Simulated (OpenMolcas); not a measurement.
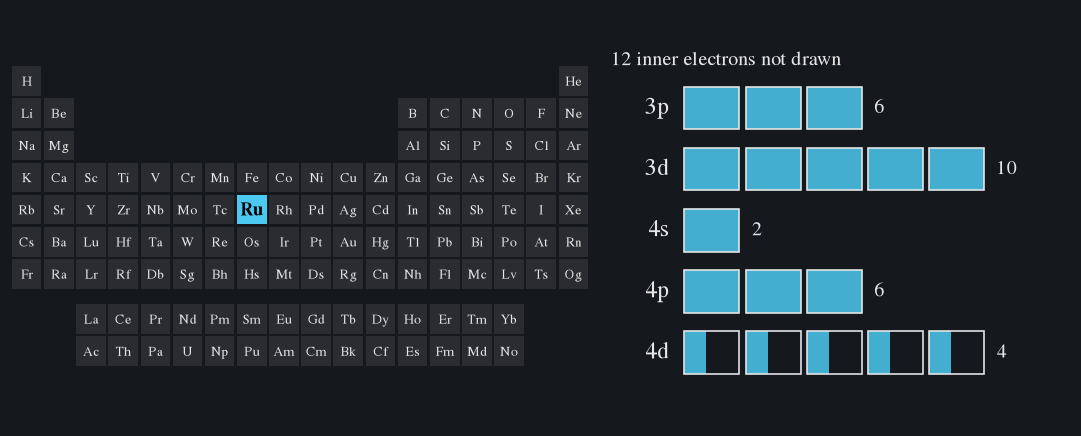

Left, the place of ruthenium in the periodic table; right, the outer shells of the leading configuration of the lowest level: a box for each of the 2l + 1 orbitals, shaded by the share of the shell that is filled, with the electron count at the right.

**Run report: Ru⁴⁺, multiconfigurational calculation (part 1 of 2)**

System: Ru⁴⁺.
Method: state-averaged CASSCF, active space 4 electrons in the shell 4d, basis ANO-RCC-VDZP, DKH2 scalar Hamiltonian, spin-orbit coupling by RASSI with atomic mean-field integrals (OpenMolcas).

### Input
```
&GATEWAY
Coord
1

Ru 0.0 0.0 0.0
Basis=ANO-RCC-VDZP
Group=XYZ
NoMove
AngMom=0.0 0.0 0.0
AMFI
&SEWARD
&RASSCF
FileOrb=start.orb
Symmetry=1
Spin=5
nActEl=4 0 0
Inactive=9 9
Ras2=5 0
CIRoot=5 5 1
SDav=5
CIMx=300
Iter=120 100
PrWF=0.3
OrbListing=Nothing
MaxOrb=0
Atom
>>> COPY $Project.JobIph JOB001
&RASSCF
FileOrb=start.orb
Symmetry=1
Spin=3
nActEl=4 0 0
Inactive=9 9
Ras2=5 0
CIRoot=45 45 1
SDav=45
CIMx=300
Iter=120 100
PrWF=0.3
OrbListing=Nothing
MaxOrb=0
Atom
>>> COPY $Project.JobIph JOB002
&RASSCF
FileOrb=start.orb
Symmetry=1
Spin=1
nActEl=4 0 0
Inactive=9 9
Ras2=5 0
CIRoot=50 50 1
SDav=50
CIMx=300
Iter=120 100
PrWF=0.3
OrbListing=Nothing
MaxOrb=0
Atom
>>> COPY $Project.JobIph JOB003
&RASSI
NrOfJobIphs=3 5 45 50
1 2 3 4 5
1 2 3 4 5 6 7 8 9 10 11 12 13 14 15 16 17 18 19 20 21 22 23 24 25 26 27
28 29 30 31 32 33 34 35 36 37 38 39 40 41 42 43 44 45
1 2 3 4 5 6 7 8 9 10 11 12 13 14 15 16 17 18 19 20 21 22 23 24 25 26 27
28 29 30 31 32 33 34 35 36 37 38 39 40 41 42 43 44 45 46 47 48 49 50
IphNames
JOB001
JOB002
JOB003
EJob
SpinOrbit
DIPRint=1.0
SOCoupling=1000.0
Subsets=2
MEES
Property=10
'ANGMOM' 1 'ANGMOM' 2 'ANGMOM' 3 'MLTPL  1' 1 'MLTPL  1' 2 'MLTPL  1' 3
'AMFI' 1 'AMFI' 2 'AMFI' 3 'MLTPL  2' 6
SOProperty=3
'ANGMOM' 1 'ANGMOM' 2 'ANGMOM' 3
```

The file start.orb holds starting orbitals from an earlier step. A driver script formed the levels outside the program, from RASSI's spin-orbit matrix and the active-space energies, averaged over the components of each term or state.

Hardware: 1 thread of Intel Xeon (Sapphire Rapids), 10 GiB of memory available, shared host.

Command:
```bash
OMP_NUM_THREADS=1 MOLCAS_MEM=2252 MOLCAS_PROJECT=a pymolcas a.inp > a.log  # once for each step of the input, in one work folder
```

### Output (extracts)
```
--- SEWARD ---
Basis set label: RU.ANO-RCC...6S5P3D1F.

      Electronic valence basis set:
      ------------------
      Associated Effective Charge  44.000000 au
      Associated Actual Charge     44.000000 au
      Nuclear Model: Point charge

      Shell  nPrim  nBasis  Cartesian Spherical Contaminant
         s      21       6        X
         p      18       5        X
         d      13       3                 X
         f       6       1                 X
                  Relativistic Douglas-Kroll-Hess integrals:
                    - DKH order of Hamiltonian: 2
                    - DKH order of Properties : 0
                  Atomic mean-field integrals
--- RASSCF ---
Wave function specifications:
      -----------------------------

      Number of closed shell electrons          36
      Number of electrons in active shells       4
      Max number of holes in RAS1 space          0
      Max nr of electrons in RAS3 space          0
      Number of inactive orbitals               18
      Number of active orbitals                  5
      Number of secondary orbitals              20
      Spin quantum number                      2.0
      State symmetry                             1
Orbital specifications:
      -----------------------

      Symmetry species                           1   2
                                                ag  au
      Frozen orbitals                            0   0
      Inactive orbitals                          9   9
      Active orbitals                            5   0
      RAS1 orbitals                              0   0
      RAS2 orbitals                              5   0
      RAS3 orbitals                              0   0
      Secondary orbitals                         7  13
      Deleted orbitals                           0   0
      Number of basis functions                 21  22
      Number of CSFs                             5
      Number of root(s) required                 5
      Iter CI   SX   CI       RASSCF       Energy    max ROT     max BLB   max BLB  Level Ln srch  Step   QN
          iter iter root      energy       change     param      element    value   shift minimum  type update
 Nr of preliminary CI iterations:   1
      Total energies have been shifted. Add                -4000.00 au
        1   1    2    0  -523.92186853    0.00E+00   1.86E-08    9  15 1 -8.57E-08   0.00   0.00    SX    NO
        2   1    1    0  -523.92186853   -6.37E-12   0.00E+00    7  13 2 -1.77E-08   0.00   0.00    SX    NO
        3   1    1    0  -523.92186853   -3.64E-12   0.00E+00    7  13 2 -1.77E-08   0.00   0.00    SX    NO
        4   1    1    0  -523.92186853    3.64E-12   0.00E+00    7  13 2 -1.77E-08   0.00   0.00    SX    NO
      Convergence after  4 iterations
        5   1    1    0  -523.92186853   -3.64E-12   0.00E+00    7  13 2 -1.77E-08   0.00   0.00    SX    NO
      Natural orbitals and occupation numbers for root  1
      sym 1:   0.000000   1.000000   1.000000   1.000000   1.000000
      Natural orbitals and occupation numbers for root  2
      sym 1:   1.000000   1.000000   1.000000  -0.000000   1.000000
      Natural orbitals and occupation numbers for root  3
      sym 1:   1.000000   1.000000   0.000000   1.000000   1.000000
::    RASSCF root number  1 Total energy:  -4523.92186853
::    RASSCF root number  2 Total energy:  -4523.92186853
::    RASSCF root number  3 Total energy:  -4523.92186853
::    RASSCF root number  4 Total energy:  -4523.92186853
::    RASSCF root number  5 Total energy:  -4523.92186853
--- RASSCF ---
Wave function specifications:
      -----------------------------

      Number of closed shell electrons          36
      Number of electrons in active shells       4
      Max number of holes in RAS1 space          0
      Max nr of electrons in RAS3 space          0
      Number of inactive orbitals               18
      Number of active orbitals                  5
      Number of secondary orbitals              20
      Spin quantum number                      1.0
      State symmetry                             1
Orbital specifications:
      -----------------------

      Symmetry species                           1   2
                                                ag  au
      Frozen orbitals                            0   0
      Inactive orbitals                          9   9
      Active orbitals                            5   0
      RAS1 orbitals                              0   0
      RAS2 orbitals                              5   0
      RAS3 orbitals                              0   0
      Secondary orbitals                         7  13
      Deleted orbitals                           0   0
      Number of basis functions                 21  22
      Number of CSFs                            45
      Number of root(s) required                45
      Iter CI   SX   CI       RASSCF       Energy    max ROT     max BLB   max BLB  Level Ln srch  Step   QN
          iter iter root      energy       change     param      element    value   shift minimum  type update
 Nr of preliminary CI iterations:   1
      Total energies have been shifted. Add                -4000.00 au
        1   1    4    0  -523.78797282    0.00E+00  -9.17E-03   12  19 1 -9.83E-03*  0.00   0.00    SX    NO
        2   1    4    0  -523.78851473   -5.42E-04*  1.90E-03    7  13 2 -7.29E-03*  0.00   0.00    SX    NO
        3   1    4    0  -523.78855452   -3.98E-05*  7.80E-04    7  13 2  1.82E-03*  0.00   0.00    SX    NO
        4   1    4    0  -523.78855913   -4.61E-06*  2.60E-04    7  13 2 -7.21E-04*  0.00   0.00    SX    NO
        5   1    4    0  -523.78855969   -5.66E-07*  6.88E-05    7  13 2  2.44E-04*  0.00   0.74    QN   YES
        6   1    2    0  -523.78855977   -7.97E-08*  1.76E-07    7  10 2  7.36E-07   0.00   1.00    QN   YES
        7   1    2    0  -523.78855977    6.37E-12   1.35E-08    9  15 1  1.12E-07   0.00   0.04    QN   YES
      Convergence after  7 iterations
        8   1    2    0  -523.78855977   -4.55E-12   1.35E-08    9  15 1  3.60E-08   0.00   0.04    QN   YES
      Natural orbitals and occupation numbers for root  1
      sym 1:   0.937960   0.642569   1.124411   0.473868   0.821192
      Natural orbitals and occupation numbers for root  2
      sym 1:   1.058066   0.967039   0.647594   0.454775   0.872526
      Natural orbitals and occupation numbers for root  3
      sym 1:   1.050525   0.801844   0.437528   1.004220   0.705882
::    RASSCF root number  1 Total energy:  -4523.83357105
::    RASSCF root number  2 Total energy:  -4523.83357105
::    RASSCF root number  3 Total energy:  -4523.83357105
::    RASSCF root number  4 Total energy:  -4523.83357105
::    RASSCF root number  5 Total energy:  -4523.83357105
::    RASSCF root number  6 Total energy:  -4523.83357105
::    RASSCF root number  7 Total energy:  -4523.83357105
::    RASSCF root number  8 Total energy:  -4523.83357105
::    RASSCF root number  9 Total energy:  -4523.83357105
::    RASSCF root number 10 Total energy:  -4523.83357105
::    RASSCF root number 11 Total energy:  -4523.83357105
::    RASSCF root number 12 Total energy:  -4523.82244040
::    RASSCF root number 13 Total energy:  -4523.82244040
::    RASSCF root number 14 Total energy:  -4523.82244040
::    RASSCF root number 15 Total energy:  -4523.82041554
::    RASSCF root number 16 Total energy:  -4523.82041554
::    RASSCF root number 17 Total energy:  -4523.82041554
::    RASSCF root number 18 Total energy:  -4523.82041554
::    RASSCF root number 19 Total energy:  -4523.82041554
::    RASSCF root number 20 Total energy:  -4523.82041554
::    RASSCF root number 21 Total energy:  -4523.82041554
::    RASSCF root number 22 Total energy:  -4523.81186143
::    RASSCF root number 23 Total energy:  -4523.81186143
::    RASSCF root number 24 Total energy:  -4523.81186143
::    RASSCF root number 25 Total energy:  -4523.81186143
::    RASSCF root number 26 Total energy:  -4523.81186143
::    RASSCF root number 27 Total energy:  -4523.81186143
::    RASSCF root number 28 Total energy:  -4523.81186143
::    RASSCF root number 29 Total energy:  -4523.81186143
::    RASSCF root number 30 Total energy:  -4523.81186143
--- RASSCF ---
Wave function specifications:
      -----------------------------

      Number of closed shell electrons          36
      Number of electrons in active shells       4
      Max number of holes in RAS1 space          0
      Max nr of electrons in RAS3 space          0
      Number of inactive orbitals               18
      Number of active orbitals                  5
      Number of secondary orbitals              20
      Spin quantum number                      0.0
      State symmetry                             1
Orbital specifications:
      -----------------------

      Symmetry species                           1   2
                                                ag  au
      Frozen orbitals                            0   0
      Inactive orbitals                          9   9
      Active orbitals                            5   0
      RAS1 orbitals                              0   0
      RAS2 orbitals                              5   0
      RAS3 orbitals                              0   0
      Secondary orbitals                         7  13
      Deleted orbitals                           0   0
      Number of basis functions                 21  22
      Number of CSFs                            50
      Number of root(s) required                50
      Iter CI   SX   CI       RASSCF       Energy    max ROT     max BLB   max BLB  Level Ln srch  Step   QN
          iter iter root      energy       change     param      element    value   shift minimum  type update
 Nr of preliminary CI iterations:   1
      Total energies have been shifted. Add                -4000.00 au
        1   1    4    0  -523.72220072    0.00E+00   4.48E-03   11  17 1  4.82E-03*  0.00   0.00    SX    NO
        2   1    4    0  -523.72233841   -1.38E-04* -9.11E-04    7  13 2 -3.69E-03*  0.00   0.00    SX    NO
        3   1    4    0  -523.72234838   -9.97E-06* -3.77E-04    7  13 2  9.04E-04*  0.00   0.00    SX    NO
        4   1    4    0  -523.72234952   -1.15E-06* -1.25E-04    7  13 2 -3.61E-04*  0.00   0.00    SX    NO
        5   1    3    0  -523.72234967   -1.40E-07* -3.31E-05    7  13 2  1.22E-04*  0.00   0.74    QN   YES
        6   1    2    0  -523.72234968   -1.96E-08* -8.99E-08    7  10 2  4.27E-07   0.00   1.00    QN   YES
        7   1    2    0  -523.72234968   -2.73E-12   1.09E-08    9  15 1  5.90E-08   0.00   1.00    QN   YES
      Convergence after  7 iterations
        8   1    2    0  -523.72234968    9.09E-13   1.09E-08    9  15 1  2.09E-09   0.00   1.00    QN   YES
      Natural orbitals and occupation numbers for root  1
      sym 1:   0.637260   0.339793   1.210020   1.009615   0.803312
      Natural orbitals and occupation numbers for root  2
      sym 1:   0.410670   1.026715   1.132590   0.929907   0.500119
      Natural orbitals and occupation numbers for root  3
      sym 1:   1.075803   0.799582   0.909152   0.259972   0.955491
::    RASSCF root number  1 Total energy:  -4523.78958161
::    RASSCF root number  2 Total energy:  -4523.78958161
::    RASSCF root number  3 Total energy:  -4523.78958161
::    RASSCF root number  4 Total energy:  -4523.78958161
::    RASSCF root number  5 Total energy:  -4523.78958161
::    RASSCF root number  6 Total energy:  -4523.78958161
::    RASSCF root number  7 Total energy:  -4523.78958161
::    RASSCF root number  8 Total energy:  -4523.78958161
::    RASSCF root number  9 Total energy:  -4523.78958161
::    RASSCF root number 10 Total energy:  -4523.78958161
::    RASSCF root number 11 Total energy:  -4523.78958161
::    RASSCF root number 12 Total energy:  -4523.78958161
::    RASSCF root number 13 Total energy:  -4523.78958161
::    RASSCF root number 14 Total energy:  -4523.78150387
::    RASSCF root number 15 Total energy:  -4523.78150387
::    RASSCF root number 16 Total energy:  -4523.78150387
::    RASSCF root number 17 Total energy:  -4523.78150387
::    RASSCF root number 18 Total energy:  -4523.78150387
::    RASSCF root number 19 Total energy:  -4523.78150387
::    RASSCF root number 20 Total energy:  -4523.78150387
::    RASSCF root number 21 Total energy:  -4523.78150387
::    RASSCF root number 22 Total energy:  -4523.78150387
::    RASSCF root number 23 Total energy:  -4523.75897793
::    RASSCF root number 24 Total energy:  -4523.74960180
::    RASSCF root number 25 Total energy:  -4523.74960180
::    RASSCF root number 26 Total energy:  -4523.74960180
::    RASSCF root number 27 Total energy:  -4523.74960180
::    RASSCF root number 28 Total energy:  -4523.74960180
::    RASSCF root number 29 Total energy:  -4523.72471463
::    RASSCF root number 30 Total energy:  -4523.72471463
```

(Continued in part 2.) Outcome of the run: converged.

Cost: the OpenMolcas run behind this took 33 s of wall time on one thread of Intel Xeon Platinum 8488C (Sapphire Rapids). The machine was shared with other jobs, which can slow a run.
